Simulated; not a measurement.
# C3H6Cl2: single points with varied inputs, part 2 of 2

Gaussian basis; the settings change from run to run. Earlier steps stand in the parts before.

## (6) RPA/cc-pVTZ

This run has atoms shaken by 0.15 Å, a grid of angular degree 23.

File in.yaml:

```yaml
crystal:
  periodic: [false, false, false]
  atoms:
    - {symbol: C, position_ang: [-1.061573, 0.191989, -1.078833]}
    - {symbol: C, position_ang: [-0.120479, -0.538683, -0.458990]}
    - {symbol: C, position_ang: [0.568595, -0.206187, 1.104468]}
    - {symbol: Cl, position_ang: [-0.401256, 0.643878, 2.234952]}
    - {symbol: Cl, position_ang: [1.796670, 1.332227, 0.605627]}
    - {symbol: H, position_ang: [-0.005636, 1.166530, -1.618112]}
    - {symbol: H, position_ang: [-1.352830, 0.726143, -0.218978]}
    - {symbol: H, position_ang: [-1.316453, -0.213038, -1.898847]}
    - {symbol: H, position_ang: [0.917850, -1.157430, -0.435678]}
    - {symbol: H, position_ang: [-0.748146, -1.443683, -0.094052]}
    - {symbol: H, position_ang: [1.269040, -0.971562, 1.804817]}
basis:
  gaussian: {orbitals: cc-pVTZ, final_grid: {core_spheres: 8, valence_spheres: 7, degree: 23}}
hamiltonian: {xc: {name: HF}}
correlation: {method: rpa}
```

Command:

```
> dft run in.yaml --threads 4 --pin off --events-out ev --progress --plain --max-ram 10444MiB
```

Output:

```text
Functional definition: HF
  name "HF"
  cite "Fock, Z. Phys. 61, 126 (1930) doi:10.1007/BF01340294"
  parent pbe
  exchange = exact_x
  correlation = 0
1374 factors; integrals over basis functions are off by at most 8.0e-4 eV
mean field evaluation 1: about -28183.9790 eV, gradient 3.4e1 eV
mean field evaluation 2: about -28184.3395 eV, gradient 3.4e1 eV
mean field evaluation 4: about -28187.9423 eV, gradient 4.6e0 eV
mean field evaluation 8: about -28188.0556 eV, gradient 4.8e-1 eV
mean field evaluation 16: about -28188.0572 eV, gradient 2.1e-6 eV
mean field -28188.05720289 eV, -1035.8919956549 hartree, gradient 2.1e-6 eV, S^2 0.000000; 0 other end points of the search recorded, 0 dependent functions left out
13 core orbitals not correlated: weight in the atoms' cores, before any rotation towards them, 1.000 or more for the frozen orbitals, at most 0.000 for the correlated occupied ones
reference -28188.05720289 eV, -1035.8919956549 hartree; 16, 16 occupied and 213, 213 virtual orbitals, 1374 factors
Total energy: -28218.10047002 eV, -1036.9960653576 hartree
```

It took 3.8 s on 4 threads of Arm Neoverse V1, shared host; peak memory 0.6 GiB.

## (7) MP2/6-31G*

This run has unrestricted orbitals, atoms shaken by 0.03 Å, a grid of angular degree 47.

File in.yaml:

```yaml
crystal:
  periodic: [false, false, false]
  atoms:
    - {symbol: C, position_ang: [-0.801022, 0.253970, -1.026218]}
    - {symbol: C, position_ang: [0.087161, -0.683915, -0.093211]}
    - {symbol: C, position_ang: [0.736457, 0.052235, 1.005958]}
    - {symbol: Cl, position_ang: [-0.432725, 0.761867, 2.180105]}
    - {symbol: Cl, position_ang: [1.938608, 1.259493, 0.397657]}
    - {symbol: H, position_ang: [-0.160895, 1.031787, -1.440229]}
    - {symbol: H, position_ang: [-1.518778, 0.762085, -0.484427]}
    - {symbol: H, position_ang: [-1.243123, -0.334656, -1.770974]}
    - {symbol: H, position_ang: [0.821186, -1.146164, -0.767293]}
    - {symbol: H, position_ang: [-0.561558, -1.437438, 0.348255]}
    - {symbol: H, position_ang: [1.317757, -0.653357, 1.670277]}
basis:
  gaussian: {orbitals: "6-31G*", final_grid: {core_spheres: 20, valence_spheres: 16, degree: 47}}
magnetization: {spin_polarized: true, initial_magnetization: 0}
hamiltonian: {xc: {name: HF}}
correlation: {method: mp2}
```

Same command.

Output:

```text
Functional definition: HF
  name "HF"
  cite "Fock, Z. Phys. 61, 126 (1930) doi:10.1007/BF01340294"
  parent pbe
  exchange = exact_x
  correlation = 0
957 factors; integrals over basis functions are off by at most 6.7e-4 eV
mean field evaluation 1: about -28189.7939 eV, gradient 2.0e1 eV
mean field evaluation 2: about -28189.7992 eV, gradient 2.0e1 eV
mean field evaluation 4: about -28192.2241 eV, gradient 2.5e0 eV
mean field evaluation 8: about -28192.2731 eV, gradient 4.6e-4 eV
mean field -28192.27307208 eV, -1036.0469259900 hartree, gradient 2.4e-6 eV, S^2 0.000000; 0 other end points of the search recorded, 0 dependent functions left out
13 core orbitals not correlated: weight in the atoms' cores, before any rotation towards them, 1.000 or more for the frozen orbitals, at most 0.000 for the correlated occupied ones
reference -28192.27307208 eV, -1036.0469259900 hartree; 16, 16 occupied and 66, 66 virtual orbitals, 957 factors
second order -17.89755725 eV of doubles, -0.00000000 eV of singles
Total energy: -28210.17062933 eV, -1036.7046490876 hartree
```

Run time: 0.7 s. Hardware: 4 threads of Arm Neoverse V1, shared host; peak memory 0.54 GiB.

⟨S²⟩ 0.000.

## (8) wB97/6-31G*

This run has multiplicity 3.

File in.yaml:

```yaml
crystal:
  periodic: [false, false, false]
  atoms:
    - {symbol: C, position_ang: [-0.794662, 0.259683, -1.003753]}
    - {symbol: C, position_ang: [0.050043, -0.641661, -0.125576]}
    - {symbol: C, position_ang: [0.750658, 0.046267, 1.024920]}
    - {symbol: Cl, position_ang: [-0.409110, 0.771835, 2.162164]}
    - {symbol: Cl, position_ang: [1.903945, 1.274215, 0.453161]}
    - {symbol: H, position_ang: [-0.188896, 1.041959, -1.463695]}
    - {symbol: H, position_ang: [-1.589485, 0.737519, -0.428964]}
    - {symbol: H, position_ang: [-1.257441, -0.323224, -1.801669]}
    - {symbol: H, position_ang: [0.829336, -1.131273, -0.718250]}
    - {symbol: H, position_ang: [-0.565178, -1.434242, 0.312144]}
    - {symbol: H, position_ang: [1.336090, -0.658079, 1.610219]}
basis:
  gaussian: {orbitals: "6-31G*"}
magnetization: {spin_polarized: true, initial_magnetization: 2}
hamiltonian: {xc: {name: wB97}}
```

Launched as before.

Output, shortened:

```text
Functional definition: wB97
  name "wB97"
  cite "Chai & Head-Gordon, J. Chem. Phys. 128, 084106 (2008) doi:10.1063/1.2834918"
  cite "Becke, J. Chem. Phys. 107, 8554 (1997) doi:10.1063/1.475007"
[...]
  # The coefficients of nought are those of the uniform gas.
[...]
      + integral(e_c_pw_opposite_spin*poly(b97_u_opposite, 1, cos1, cos2, cos3, cos4))
1219 factors; their error is unknown
356 factors; integrals over basis functions are off by at most 1.2e-5 eV
[...]
mean field -28245.92766457 eV, -1038.0186958956 hartree, gradient 8.9e-6 eV, S^2 2.005500; 4 other end points of the search recorded, 0 dependent functions left out
reference -28245.92765778 eV, -1038.0186956461 hartree; 30, 28 occupied and 65, 67 virtual orbitals, 1219 factors
Total energy: -28245.92765778 eV, -1038.0186956461 hartree
```

Run time: 16 s. Hardware: 4 threads of Arm Neoverse V1, shared host; peak memory 0.54 GiB.

⟨S²⟩ 2.006.

## (9) PBEsol/6-31G

Options: atoms shaken by 0.15 Å, a grid of angular degree 47, D4 dispersion.

File in.yaml:

```yaml
crystal:
  periodic: [false, false, false]
  atoms:
    - {symbol: C, position_ang: [-0.514291, 0.390149, -0.977466]}
    - {symbol: C, position_ang: [0.077552, -0.751034, -0.377465]}
    - {symbol: C, position_ang: [0.526035, -0.180000, 0.936512]}
    - {symbol: Cl, position_ang: [-0.315957, 0.842993, 2.075659]}
    - {symbol: Cl, position_ang: [1.869210, 1.442656, 0.531056]}
    - {symbol: H, position_ang: [-0.113248, 0.826229, -1.217932]}
    - {symbol: H, position_ang: [-1.297852, 1.050507, -0.648142]}
    - {symbol: H, position_ang: [-1.620942, -0.285430, -1.807723]}
    - {symbol: H, position_ang: [0.863506, -1.180565, -0.611430]}
    - {symbol: H, position_ang: [-0.746462, -1.355139, 0.126575]}
    - {symbol: H, position_ang: [1.091016, -0.707636, 1.781736]}
basis:
  gaussian: {orbitals: 6-31G, final_grid: {core_spheres: 20, valence_spheres: 16, degree: 47}}
hamiltonian: {xc: {name: PBEsol}, dispersion: d4}
```

Same command.

Output:

```text
Functional definition: PBEsol
  name "PBEsol"
  cite "Perdew et al., Phys. Rev. Lett. 100, 136406 (2008) doi:10.1103/PhysRevLett.100.136406"
  cite "Perdew, Burke & Ernzerhof, Phys. Rev. Lett. 77, 3865 (1996) doi:10.1103/PhysRevLett.77.3865"
  parent pbesol
  exchange = pbesol_x
  correlation = pbesol_c
854 factors; integrals over basis functions are off by at most 1.9e-4 eV
mean field evaluation 1: about -28158.2478 eV, gradient 6.6e1 eV
mean field evaluation 2: about -28136.7193 eV, gradient 1.0e2 eV
mean field evaluation 4: about -28169.7363 eV, gradient 1.5e1 eV
mean field evaluation 8: about -28170.4211 eV, gradient 2.4e-1 eV
mean field evaluation 16: about -28170.4213 eV, gradient 2.8e-5 eV
mean field -28170.42126033 eV, -1035.2438867199 hartree, gradient 2.8e-5 eV, S^2 0.000000; 0 other end points of the search recorded, 0 dependent functions left out
reference -28170.42128910 eV, -1035.2438877770 hartree; 29, 29 occupied and 36, 36 virtual orbitals, 854 factors
Total energy: -28170.51648523 eV, -1035.2473861704 hartree
```

Run time: 1.1 s. Hardware: 4 threads of Arm Neoverse V1, shared host; peak memory 0.54 GiB.

## (10) HSE06/def2-TZVP

Set apart from the defaults: atoms shaken by 0.03 Å, D3(BJ) dispersion, relativity set to none.

File in.yaml:

```yaml
crystal:
  periodic: [false, false, false]
  atoms:
    - {symbol: C, position_ang: [-0.804236, 0.256562, -1.044556]}
    - {symbol: C, position_ang: [0.085759, -0.622945, -0.147321]}
    - {symbol: C, position_ang: [0.758638, 0.074856, 1.045539]}
    - {symbol: Cl, position_ang: [-0.443473, 0.789814, 2.153473]}
    - {symbol: Cl, position_ang: [1.895631, 1.316945, 0.454968]}
    - {symbol: H, position_ang: [-0.202906, 1.007916, -1.453045]}
    - {symbol: H, position_ang: [-1.559746, 0.747040, -0.486213]}
    - {symbol: H, position_ang: [-1.252669, -0.290690, -1.849676]}
    - {symbol: H, position_ang: [0.820297, -1.162024, -0.721223]}
    - {symbol: H, position_ang: [-0.576953, -1.465976, 0.319691]}
    - {symbol: H, position_ang: [1.313867, -0.664169, 1.666249]}
basis:
  gaussian: {orbitals: def2-TZVP}
hamiltonian: {xc: {name: HSE06}, dispersion: d3bj, pseudopotentials: {relativity: none}}
```

Same command.

Output, shortened:

```text
Functional definition: HSE06
  name "HSE06"
  cite "Heyd, Scuseria & Ernzerhof, J. Chem. Phys. 118, 8207 (2003) doi:10.1063/1.1564060"
  cite "Krukau, Vydrov, Izmaylov & Scuseria, J. Chem. Phys. 125, 224106 (2006) doi:10.1063/1.2404663"
  cite "Heyd & Scuseria, J. Chem. Phys. 120, 7274 (2004) doi:10.1063/1.1668634"
  cite "Ernzerhof & Perdew, J. Chem. Phys. 109, 3313 (1998) doi:10.1063/1.476928"
  cite "Perdew, Burke & Ernzerhof, Phys. Rev. Lett. 77, 3865 (1996) doi:10.1103/PhysRevLett.77.3865"
  parent pbe
[...]
  # The whole range is PBE's own exchange, as in plane waves. The composition of these papers is wPBEh.
[...]
1340 factors; their error is unknown
92 factors; integrals over basis functions are off by at most 2.9e-7 eV
[...]
mean field -28243.44433354 eV, -1037.9274351636 hartree, gradient 5.8e-5 eV, S^2 0.000000; 0 other end points of the search recorded, 0 dependent functions left out
reference -28243.44437312 eV, -1037.9274366180 hartree; 29, 29 occupied and 174, 174 virtual orbitals, 1340 factors
Total energy: -28243.63029387 eV, -1037.9342690796 hartree
```

Run time: 2.3 s. Hardware: 4 threads of Arm Neoverse V1, shared host; peak memory 0.54 GiB.

## (11) The runs in one table

| level | charge | multiplicity | geometry | functions | energy (eV) | time |
| --- | --- | --- | --- | --- | --- | --- |
| wPBEh/def2-TZVP | 0 | 1 | relaxed | 203 | -28245.556 | 2.5 s |
| wPBEh/pcseg-2 | 0 | 1 | shaken | 242 | -28243.194 | 4.8 s |
| revPBE/6-31++G** | -1 | 2 | scaled | 139 | -28245.567 | 12 s |
| PBEsol/def2-TZVPP | 0 | 3 | relaxed | 261 | -28184.398 | 76 s |
| RPA/cc-pVTZ | 0 | 1 | shaken | 242 | -28218.100 | 3.8 s |
| MP2/6-31G* | 0 | 1 | shaken | 95 | -28210.171 | 0.7 s |
| wB97/6-31G* | 0 | 3 | relaxed | 95 | -28245.928 | 16 s |
| PBEsol/6-31G | 0 | 1 | shaken | 65 | -28170.516 | 1.1 s |
| HSE06/def2-TZVP | 0 | 1 | shaken | 203 | -28243.630 | 2.3 s |

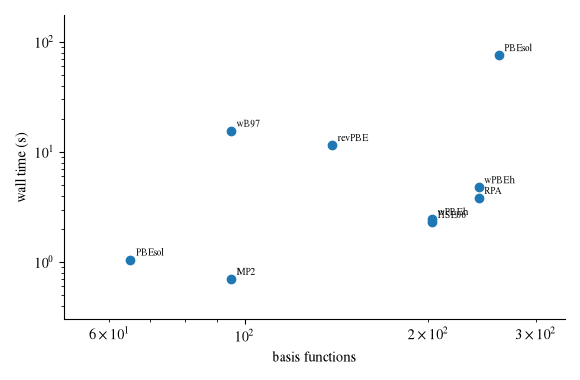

Wall time against the number of basis functions (shared host).

## (12) Outcome

What follows sums up all 2 parts.

| quantity | value |
| --- | --- |
| runs | 9 |
| quickest | MP2/6-31G*, 0.7 s |
| slowest | PBEsol/def2-TZVPP, 76 s |

**Reading.** The runs differ in state or geometry as well as level, so their energies can't be set against each other. Run time spans a factor of 108, from MP2/6-31G* to PBEsol/def2-TZVPP. The jobs differ in tasks and options as well as level.
